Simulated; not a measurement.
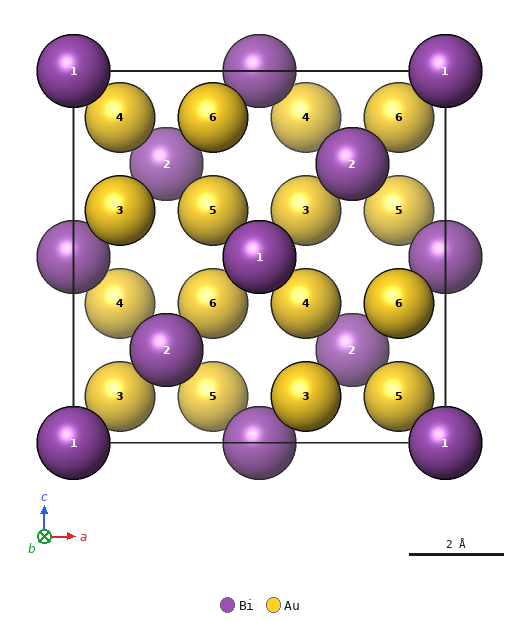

*The starting structure (spheres-only view of the cell 4 times as large as that of the calculation, set on its symmetry axes, along the b axis; atoms are numbered from 1 in the order of the input).*

**Geometry relaxation, with input and output: BiAu2 (part 1 of 2)**

The run: geometry relaxation of BiAu2 (Fd-3m, 6 atoms in the cell). Method and program: DFT LDA, scalar-relativistic, plane waves, PAW, no spin polarisation.

The structure derives from an entry of the Crystallography Open Database. Figures and captions count atoms from 1; the log counts them from 0 in places.

### Input
```yaml
crystal:
  lattice:
    - [0.0, 3.971, 3.971]
    - [3.971, 0.0, 3.971]
    - [3.971, 3.971, 0.0]
  atoms:
    - { symbol: Bi, position: [0.0, 0.0, 0.0] }
    - { symbol: Bi, position: [0.25, 0.25, 0.25] }
    - { symbol: Au, position: [0.625, 0.625, 0.625] }
    - { symbol: Au, position: [0.125, 0.625, 0.625] }
    - { symbol: Au, position: [0.625, 0.625, 0.125] }
    - { symbol: Au, position: [0.625, 0.125, 0.625] }
basis:
  ecutwfc: 420
kpoints:
  mp_grid: { grid: [8, 8, 8] }
hamiltonian:
  xc: lda
scf:
  occupations: { method: gaussian, width: 0.1 }
output:
  forces: true
  stress: true
  eigenvalues: true
  write_density: true
  write_potential: true
  elf: true
  volumetric_format: npy
relax:
  adjacent_minimum: "off"
  f_tol: 0.005
  max_steps: 80
  cell: { stress_tol: 0.05 }
```

Machine: 2 threads of Intel Xeon @ 2.50GHz (Skylake/Cascade Lake), 189 GiB of memory available, shared host.

Command:
```bash
dft run input.yaml --threads 2 --pin off --max-ram 5120MiB --backend cpu --events-out ev --progress --plain --runs-dir out
```

### The program's output
```
Engine: dft, x86_64-unknown-linux-gnu
Pseudopotentials: kind: paw
Pseudopotential: Bi, paw, valence charge 15, recommended cutoff 420 eV (normal), Bi.paw
Pseudopotential: Au, paw, valence charge 19, recommended cutoff 420 eV (normal), Au.paw
Functional definition: SPW92
  exchange = slater_x
  correlation = pw_c
Crystal: 6 atoms, lattice volume = 125.236 Å³
Basis set: ecut = 420 eV, 2445 PW (Γ)
Bands: 64, of which v1, the nominal top of the filled ones, is band 53 counted from 1 (52 counted from 0)
Symmetry: 48 space group operations
Space group: Fd-3m (ITA 227), of the structure as read, at distance tolerance 5.0e-5 Å
k-points: 29 of 512
Non-local potential: Bi, projectors of the file, l = 0: 2, l = 1: 2, l = 2: 2, l = 3: 2
Non-local potential: Au, projectors of the file, l = 0: 3, l = 1: 2, l = 2: 2, l = 3: 1
PAW form: soft (Blöchl's): semilocal exchange-correlation on the pseudo side does not see the compensation charge
PAW frozen core: Bi, regenerated for the run's functional, and the local potential with it (the file was generated under x = pbe(κ = 0.804, μ = 0.2195149727645171), c = pbe(β = 0.06672455060314922))
PAW frozen core: Au, regenerated for the run's functional, and the local potential with it (the file was generated under x = pbe(κ = 0.804, μ = 0.2195149727645171), c = pbe(β = 0.06672455060314922))
PAW one-centre angular grid: Bi, 590 points (default); XC on 64 Gauss nodes
PAW one-centre angular grid: Au, 590 points (default); XC on 64 Gauss nodes
Initial density: superposition of atomic densities (neutral atoms: chi_scale 0, normalization atom), corrected by the library's trained network
Initial wavefunctions: pseudopotential atomic-orbital guess
Functional: x = slater, c = lda
SCF iter   1: F=—  HF=-75631.829827 eV  |F-HF|=—  |Δ(HF+E_count)|=         —  Δρ=6.68e-3  dr2=3.17e-2  ethr=1.77e-3  ⟨swp⟩=6.0  Hψ=6748  notcnv=0  defer=25
preconditioner: auto → Kerker (q_TF=auto, 2.654 Å⁻¹)  [metal: Δε(μ)=0.072 eV  Ē_g=14.017 eV  σ=0.100 eV  W_gap=0.39  n_scr=50 (ndim 8)  ℏωp=28.5 eV  f_vac=0.000  D(μ)=1.98/eV (n_scr^D=14)]
SCF iter   2: F=—  HF=-75631.824098 eV  |F-HF|=—  |Δ(HF+E_count)|=   5.73e-3  Δρ=3.24e-3  dr2=6.48e-3  ethr=2.99e-5  ⟨swp⟩=2.6  Hψ=2751  notcnv=0  defer=34
SCF iter   3: F=—  HF=-75631.822004 eV  |F-HF|=—  |Δ(HF+E_count)|=   2.09e-3  Δρ=6.91e-4  dr2=7.65e-4  ethr=6.12e-6  ⟨swp⟩=2.1  Hψ=2406  notcnv=0  defer=34
SCF iter   4: F=—  HF=-75631.821797 eV  |F-HF|=—  |Δ(HF+E_count)|=   2.07e-4  Δρ=1.55e-4  dr2=9.99e-5  ethr=7.22e-7  ⟨swp⟩=2.1  Hψ=2474  notcnv=0  defer=34
SCF iter   5: F=—  HF=-75631.821781 eV  |F-HF|=—  |Δ(HF+E_count)|=   1.57e-5  Δρ=4.11e-5  dr2=1.62e-6  ethr=9.42e-8  ⟨swp⟩=2.0  Hψ=2437  notcnv=0  defer=34
SCF iter   6: F=-75631.821781 eV  HF=-75631.821781 eV  |F-HF|=3.51e-8  |Δ(HF+E_count)|=   4.44e-7  Δρ=7.34e-6  dr2=6.57e-8  ethr=9.43e-11  ⟨swp⟩=12.7  Hψ=15524  notcnv=0
SCF 1 converged in 6 iterations: F = -75631.821781 eV  dr2 = 6.57e-8
  greatest PAW one-centre occupation: 1.003 electrons in one spin orbital (limit 2), on the Au atom at site 5 (counted from 0), in its partial waves of l = 0
relax step   1: F+E_penalty+E_count = -75631.82178067 eV  Δ(F+E_penalty+E_count) = +0.000e0 eV  max|allowed force component| = 2.776e-17 eV/Å  Δτ_max = 0.0000 Å  P = -3.074 GPa  Ω = 125.236 Å³  (6 SCF iters, dr2 threshold 1.00e-7 eV, accepted)
Crystal: 6 atoms, lattice volume = 117.352 Å³
Basis set: ecut = 420 eV, 2277 PW (Γ)
Initial density: handed on by an earlier stage of this run
Initial wavefunctions: those handed on with the density
iter 1 solved again at ethr=1.14e-4 eV; its pass at ethr=3.10e-3 eV (dr2=1.20e-1 eV) is discarded
SCF iter   1: F=—  HF=-75631.798769 eV  |F-HF|=—  |Δ(HF+E_count)|=         —  Δρ=6.69e-3  dr2=1.23e-1  ethr=1.14e-4  ⟨swp⟩=1.8  Hψ=7924  notcnv=0
preconditioner: auto → Kerker (q_TF=auto, 2.682 Å⁻¹)  [metal: Δε(μ)=0.065 eV  Ē_g=14.457 eV  σ=0.100 eV  W_gap=0.35  n_scr=50 (ndim 8)  ℏωp=29.5 eV  f_vac=0.000  D(μ)=1.90/eV (n_scr^D=14)]
SCF iter   2: F=—  HF=-75631.775080 eV  |F-HF|=—  |Δ(HF+E_count)|=   2.37e-2  Δρ=3.20e-3  dr2=3.30e-2  ethr=1.14e-4  ⟨swp⟩=1.0  Hψ=1857  notcnv=0
SCF iter   3: F=—  HF=-75631.766839 eV  |F-HF|=—  |Δ(HF+E_count)|=   8.24e-3  Δρ=1.01e-3  dr2=3.26e-3  ethr=3.11e-5  ⟨swp⟩=2.0  Hψ=2023  notcnv=0
SCF iter   4: F=—  HF=-75631.765836 eV  |F-HF|=—  |Δ(HF+E_count)|=   1.00e-3  Δρ=2.21e-4  dr2=1.01e-4  ethr=3.07e-6  ⟨swp⟩=2.5  Hψ=2972  notcnv=0
SCF iter   5: F=—  HF=-75631.765805 eV  |F-HF|=—  |Δ(HF+E_count)|=   3.11e-5  Δρ=5.21e-5  dr2=4.47e-6  ethr=9.50e-8  ⟨swp⟩=2.1  Hψ=2701  notcnv=0
SCF iter   6: F=-75631.765804 eV  HF=-75631.765804 eV  |F-HF|=8.17e-8  |Δ(HF+E_count)|=   8.84e-7  Δρ=9.98e-6  dr2=1.34e-7  ethr=5.66e-10  ⟨swp⟩=12.4  Hψ=15468  notcnv=0
SCF 2 converged in 6 iterations: F = -75631.765804 eV  dr2 = 1.34e-7
  Residual-converged pass: ⟨swp⟩=1.0  Hψ=1972  notcnv=0  max |occ|·‖R‖ = 7.1e-9 eV (tolerance 1.0e-8 eV)  dr2=1.34e-7  dr2_onsite=2.68e-8  max |Δocc| = 3.2e-10
  greatest PAW one-centre occupation: 1.002 electrons in one spin orbital (limit 2), on the Au atom at site 5 (counted from 0), in its partial waves of l = 0
relax step   2: F+E_penalty+E_count = -75631.76580413 eV  Δ(F+E_penalty+E_count) = +5.598e-2 eV  max|allowed force component| = 6.785e-17 eV/Å  Δτ_max = 0.0000 Å  P = +6.047 GPa  Ω = 117.352 Å³  energy of the carried Pulay correction = +1.993e-3 eV  (6 SCF iters, dr2 threshold 6.00e-7 eV, rejected (line search))
Crystal: 6 atoms, lattice volume = 122.463 Å³
Basis set: ecut = 420 eV, 2421 PW (Γ)
iter 1 solved again at ethr=5.46e-5 eV; its pass at ethr=3.10e-3 eV (dr2=5.79e-2 eV) is discarded
SCF iter   1: F=—  HF=-75631.867614 eV  |F-HF|=—  |Δ(HF+E_count)|=         —  Δρ=4.39e-3  dr2=5.77e-2  ethr=5.46e-5  ⟨swp⟩=1.6  Hψ=9135  notcnv=0
preconditioner: auto → Kerker (q_TF=auto, 2.663 Å⁻¹)  [metal: Δε(μ)=0.037 eV  Ē_g=14.201 eV  σ=0.100 eV  W_gap=0.21  n_scr=50 (ndim 8)  ℏωp=28.9 eV  f_vac=0.000  D(μ)=2.07/eV (n_scr^D=14)]
SCF iter   2: F=—  HF=-75631.856639 eV  |F-HF|=—  |Δ(HF+E_count)|=   1.10e-2  Δρ=2.13e-3  dr2=1.57e-2  ethr=5.45e-5  ⟨swp⟩=1.0  Hψ=1856  notcnv=0
SCF iter   3: F=—  HF=-75631.852621 eV  |F-HF|=—  |Δ(HF+E_count)|=   4.02e-3  Δρ=6.51e-4  dr2=1.67e-3  ethr=1.48e-5  ⟨swp⟩=1.8  Hψ=1950  notcnv=0
SCF iter   4: F=—  HF=-75631.852111 eV  |F-HF|=—  |Δ(HF+E_count)|=   5.11e-4  Δρ=1.68e-4  dr2=5.78e-5  ethr=1.58e-6  ⟨swp⟩=2.1  Hψ=2218  notcnv=0
SCF iter   5: F=—  HF=-75631.852083 eV  |F-HF|=—  |Δ(HF+E_count)|=   2.78e-5  Δρ=5.34e-5  dr2=3.74e-6  ethr=5.46e-8  ⟨swp⟩=2.0  Hψ=2569  notcnv=0
SCF iter   6: F=—  HF=-75631.852069 eV  |F-HF|=—  |Δ(HF+E_count)|=   1.36e-5  Δρ=9.59e-6  dr2=1.17e-7  ethr=3.53e-9  ⟨swp⟩=2.0  Hψ=2545  notcnv=0
SCF iter   7: F=—  HF=-75631.852069 eV  |F-HF|=—  |Δ(HF+E_count)|=   2.53e-8  Δρ=2.75e-6  dr2=1.17e-8  ethr=1.11e-10  ⟨swp⟩=2.0  Hψ=2948  notcnv=0
SCF iter   8: F=—  HF=-75631.852069 eV  |F-HF|=—  |Δ(HF+E_count)|=   2.91e-9  Δρ=6.02e-7  dr2=5.02e-10  ethr=1.10e-11  ⟨swp⟩=2.0  Hψ=2631  notcnv=0
SCF iter   9: F=-75631.852069 eV  HF=-75631.852069 eV  |F-HF|=1.46e-11  |Δ(HF+E_count)|=  1.16e-10  Δρ=1.11e-7  dr2=1.81e-11  ethr=1.00e-12  ⟨swp⟩=6.4  Hψ=8853  notcnv=0
SCF 3 converged in 9 iterations: F = -75631.852069 eV  dr2 = 1.81e-11
relax step   3: F+E_penalty+E_count = -75631.85206940 eV  Δ(F+E_penalty+E_count) = -3.029e-2 eV  max|allowed force component| = 6.322e-17 eV/Å  Δτ_max = 0.0000 Å  P = -0.280 GPa  Ω = 122.463 Å³  energy of the carried Pulay correction = +6.864e-4 eV  (9 SCF iters, accepted)
Crystal: 6 atoms, lattice volume = 122.209 Å³
iter 1 solved again at ethr=1.05e-7 eV; its pass at ethr=3.10e-3 eV (dr2=1.11e-4 eV) is discarded
SCF iter   1: F=—  HF=-75631.852394 eV  |F-HF|=—  |Δ(HF+E_count)|=         —  Δρ=2.16e-4  dr2=1.36e-4  ethr=1.05e-7  ⟨swp⟩=2.4  Hψ=7301  notcnv=0
preconditioner: auto → Kerker (q_TF=auto, 2.664 Å⁻¹)  [metal: Δε(μ)=0.053 eV  Ē_g=14.201 eV  σ=0.100 eV  W_gap=0.29  n_scr=50 (ndim 8)  ℏωp=28.9 eV  f_vac=0.000  D(μ)=2.01/eV (n_scr^D=14)]
SCF iter   2: F=—  HF=-75631.852368 eV  |F-HF|=—  |Δ(HF+E_count)|=   2.56e-5  Δρ=1.01e-4  dr2=3.42e-5  ethr=1.05e-7  ⟨swp⟩=1.4  Hψ=1923  notcnv=0
SCF iter   3: F=—  HF=-75631.852359 eV  |F-HF|=—  |Δ(HF+E_count)|=   8.87e-6  Δρ=3.22e-5  dr2=4.48e-6  ethr=3.22e-8  ⟨swp⟩=1.4  Hψ=1882  notcnv=0
SCF iter   4: F=-75631.852358 eV  HF=-75631.852358 eV  |F-HF|=1.32e-7  |Δ(HF+E_count)|=   1.41e-6  Δρ=1.01e-5  dr2=1.79e-7  ethr=1.84e-10  ⟨swp⟩=9.1  Hψ=13421  notcnv=0
SCF 4 converged in 4 iterations: F = -75631.852358 eV  dr2 = 1.79e-7
relax step   4: F+E_penalty+E_count = -75631.85235758 eV  Δ(F+E_penalty+E_count) = -2.882e-4 eV  max|allowed force component| = 8.018e-17 eV/Å  Δτ_max = 0.0000 Å  P = -0.003 GPa  Ω = 122.209 Å³  energy of the carried Pulay correction = +7.501e-4 eV  (4 SCF iters, dr2 threshold 1.96e-7 eV, accepted)
Initial wavefunctions: pseudopotential atomic-orbital guess (no wavefunctions were taken with the density)
iter 1 solved again at ethr=6.14e-8 eV; its pass at ethr=3.10e-3 eV (dr2=6.51e-5 eV) is discarded
SCF iter   1: F=—  HF=-75631.851588 eV  |F-HF|=—  |Δ(HF+E_count)|=         —  Δρ=4.57e-5  dr2=6.15e-7  ethr=6.14e-8  ⟨swp⟩=4.0  Hψ=11943  notcnv=0
preconditioner: auto → Kerker (q_TF=auto, 2.664 Å⁻¹)  [metal: Δε(μ)=0.052 eV  Ē_g=14.202 eV  σ=0.100 eV  W_gap=0.29  n_scr=50 (ndim 8)  ℏωp=28.9 eV  f_vac=0.000  D(μ)=2.02/eV (n_scr^D=14)]
SCF iter   2: F=—  HF=-75631.851573 eV  |F-HF|=—  |Δ(HF+E_count)|=   1.54e-5  Δρ=2.33e-5  dr2=1.81e-7  ethr=5.80e-10  ⟨swp⟩=2.1  Hψ=3268  notcnv=0
SCF iter   3: F=—  HF=-75631.851573 eV  |F-HF|=—  |Δ(HF+E_count)|=   9.74e-9  Δρ=3.89e-6  dr2=2.39e-8  ethr=1.71e-10  ⟨swp⟩=2.2  Hψ=3399  notcnv=0
SCF iter   4: F=—  HF=-75631.851573 eV  |F-HF|=—  |Δ(HF+E_count)|=   5.88e-9  Δρ=9.56e-7  dr2=2.19e-9  ethr=2.26e-11  ⟨swp⟩=1.3  Hψ=1885  notcnv=0
SCF iter   5: F=-75631.851573 eV  HF=-75631.851573 eV  |F-HF|=0.00e0  |Δ(HF+E_count)|=  6.98e-10  Δρ=1.17e-7  dr2=5.88e-12  ethr=1.00e-12  ⟨swp⟩=5.8  Hψ=10426  notcnv=0
SCF 5 converged in 5 iterations: F = -75631.851573 eV  dr2 = 5.88e-12
relax step   5: F+E_penalty+E_count = -75631.85157279 eV  Δ(F+E_penalty+E_count) = +7.848e-4 eV  max|allowed force component| = 8.327e-17 eV/Å  Δτ_max = 0.0000 Å  P = +0.000 GPa  Ω = 122.209 Å³  stress off target by 3.72e-4 GPa  SCF on the basis re-selected at this cell (its energy is not comparable with the rows above)  (5 SCF iters)
```

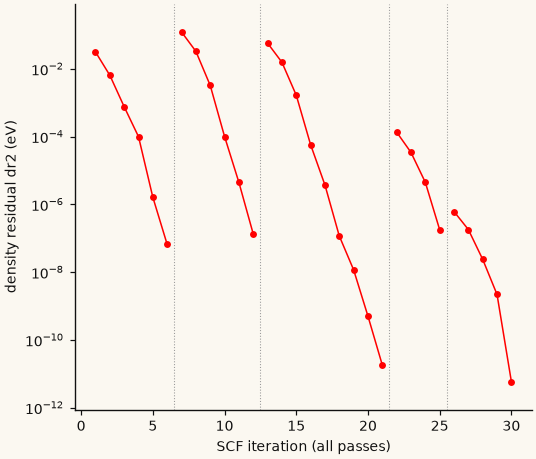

*Convergence of the self-consistent field: density residual dr2 against the SCF iteration. The dotted lines part the SCF passes of the relaxation: geometry steps, rejected trials and re-solves on a re-selected basis.*

The 5 passes take 4 to 9 iterations each, 30 in all.

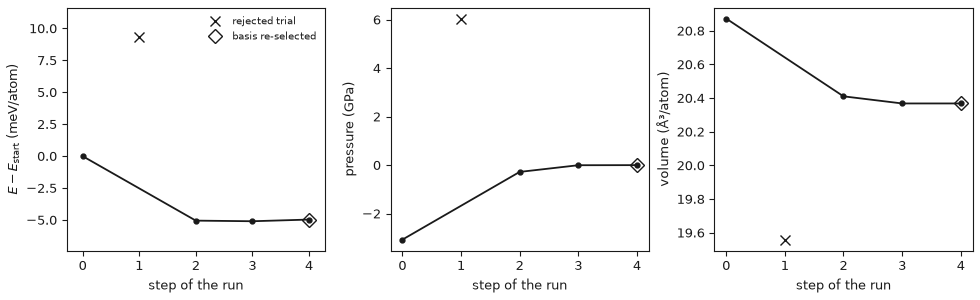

*Progress of the relaxation, step by step (the first geometry is step 0 here and step 1 in the log).*

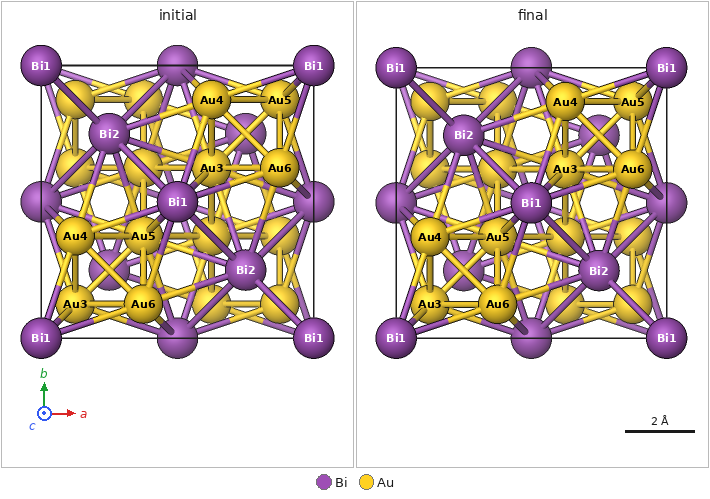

*Before (left) and after (right) the relaxation, at one scale (ball-and-stick view of the cell 4 times as large as that of the calculation, set on its symmetry axes, along the c axis).*

No atom moves by more than 0.005 Å relative to the cell. Cell: a = b = c 7.942 → 7.877 Å (−0.8 %). Volume −2.4 %. Distances before and after: Bi1–Bi2 3.439 → 3.411 Å, Bi1–Au3 3.293 → 3.266 Å, Au3–Au4 2.808 → 2.785 Å. The space group stays Fd-3m (No. 227). After 3 geometry steps the energy has fallen by 5.1 meV per atom. All forces vanish by symmetry, so only the cell relaxes. The pressure goes from −3.07 to 0.00 GPa. The line search rejected the trial step at point 1 (counted from 0) and went back. A last SCF at the same geometry on a re-selected plane-wave basis shifts the energy by +0.1 meV per atom. (Atoms are counted from 1 in the order of the input.)

Timing: the LDA cell relaxation behind this (6 atoms in its input) took 83 s on 2 threads of Intel Xeon at 2.5 GHz (Skylake/Cascade Lake). The machine was shared, and the program was a development build.
